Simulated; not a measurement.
# CH2BClO: single-point calculation

- system: CH2BClO
- method: RKS wB97M-V/def2-TZVPP

The geometry comes from this level: PBE0-D4/def2-TZVP.

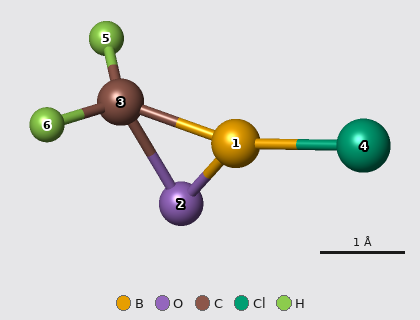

The input geometry (ball-and-stick view, seen at a tilt; atoms are numbered from 1 in the order of the input). Bond lengths as drawn: B–C 1.50 Å, B–Cl 1.72 Å, B–O 1.32 Å, C–H 1.09 Å and C–O 1.52 Å.

Input file:
```yaml
crystal:
  periodic: [false, false, false]
  atoms:
    - {symbol: B, position_ang: [0.091682, -1.584422, 0.467906]}
    - {symbol: O, position_ang: [-0.992385, -1.637382, -0.291894]}
    - {symbol: C, position_ang: [-1.171800, -1.077924, 1.104754]}
    - {symbol: Cl, position_ang: [1.755357, -1.985909, 0.343806]}
    - {symbol: H, position_ang: [-1.445329, -0.027134, 1.096205]}
    - {symbol: H, position_ang: [-1.802506, -1.708004, 1.724625]}
basis:
  gaussian: {orbitals: def2-TZVPP}
hamiltonian: {xc: {name: wB97M-V}}
```

Hardware: 4 threads of Arm Neoverse V1, 23 GiB of memory available, shared host.

Launch command:
```bash
dft run in.yaml --threads 4 --pin off --events-out ev --progress --plain --max-ram 9574MiB
```

Log:
```
Functional definition: wB97M-V
  name "wB97M-V"
  cite "Mardirossian & Head-Gordon, J. Chem. Phys. 144, 214110 (2016) doi:10.1063/1.4952647"
  cite "Becke, J. Chem. Phys. 107, 8554 (1997) doi:10.1063/1.475007"
  cite "Vydrov & Van Voorhis, J. Chem. Phys. 133, 244103 (2010) doi:10.1063/1.3521275"
  # Of w^i u^j: cxij and so on, Table III.
  parameter omega = 0.3/bohr
  parameter cx = 0.15
  parameter cx01 = 1.007
  parameter cx10 = 0.259
  parameter css00 = 0.443
  parameter css04 = -1.437
  parameter css10 = -4.535
  parameter css20 = -3.390
  parameter css43 = 4.278
  parameter cos00 = 1.000
  parameter cos10 = 1.358
  parameter cos20 = 2.924
  parameter cos21 = -8.812
  parameter cos60 = -1.390
  parameter cos61 = 9.142
  parameter b = 6.0
  parameter c = 0.01
  gx(w, u) = 1 - cx + cx01*u + cx10*w
  gss(w, u) = css00 + css04*u^4 + css10*w + css20*w^2 + css43*w^4*u^3
  gos(w, u) = cos00 + cos10*w + (cos20 + cos21*u)*w^2 + (cos60 + cos61*u)*w^6
  exchange = spin_sum(e_x_unif_sr(omega)*gx(b97_w, b97_u_x)) + cx*exact_x_sr(omega) + exact_x_lr(omega)
  correlation = spin_sum(e_c_pw_mod_same_spin*gss(b97_w, b97_u_same))
      + integral(e_c_pw_mod_opposite_spin*gos(b97_w_opposite, b97_u_opposite)) + vv10(b, c)
928 factors; their error is unknown
193 factors; integrals over basis functions are off by at most 2.7e-5 eV
mean field evaluation 1: about -16312.7582 eV, gradient 4.3e1 eV
mean field evaluation 2: about -16311.9552 eV, gradient 5.2e1 eV
mean field evaluation 4: about -16316.3139 eV, gradient 2.1e0 eV
mean field evaluation 8: about -16316.3292 eV, gradient 2.5e-2 eV
mean field evaluation 16: about -16316.3401 eV, gradient 4.8e-5 eV
mean field -16316.34008953 eV, -599.6144386777 hartree, gradient 4.8e-5 eV, S^2 0.000000; 0 other end points of the search recorded, 0 dependent functions left out
reference -16316.34013045 eV, -599.6144401814 hartree; 19, 19 occupied and 144, 144 virtual orbitals, 928 factors
Total energy: -16316.34013045 eV, -599.6144401814 hartree
```

Results in brief:

| quantity | value |
| --- | --- |
| outcome | converged |
| total energy | −16316.3401 eV |
| SCF solution under orbital rotations | stable |
| wall time | 3.9 s (CPU time 13 s) |
| peak memory | 0.52 GiB |
